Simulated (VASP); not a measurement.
# Magnetic order in a calculation of MnS

MnS, trigonal, space group R3̄m (No. 166). Collinear spins, PBE+U in VASP. Arrows show the moments; their direction in space is only a way to draw them. Other atoms are drawn small. Thin lines mark a cell that repeats in the calculation.

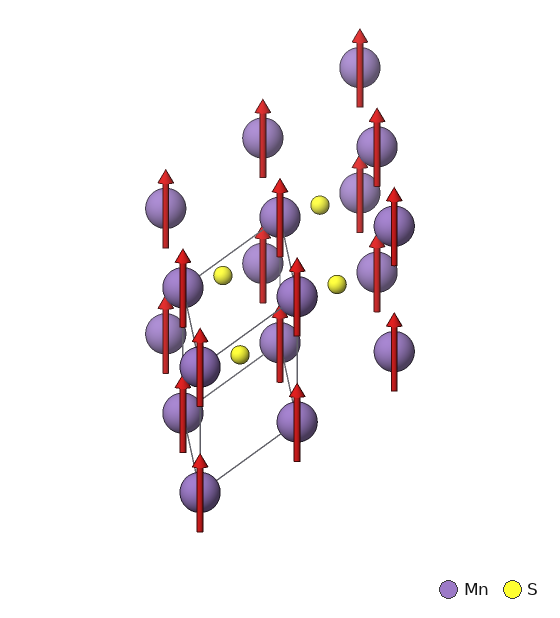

The Mn atoms carry 4.65 μB each, as VASP attributes them to the atoms. The cell that ran holds one such atom, so the moments of all Mn atoms are parallel by construction. One run doesn't tell whether another order has a lower energy.

Cost of the run (VASP, SCF, PBE+U, spin-polarised, MnS, 2 atoms, k-mesh 6×6×6, cutoff 350 eV): 9.8 s of wall time on 1 MPI rank of Intel Xeon 6975P-C (Granite Rapids), shared host.
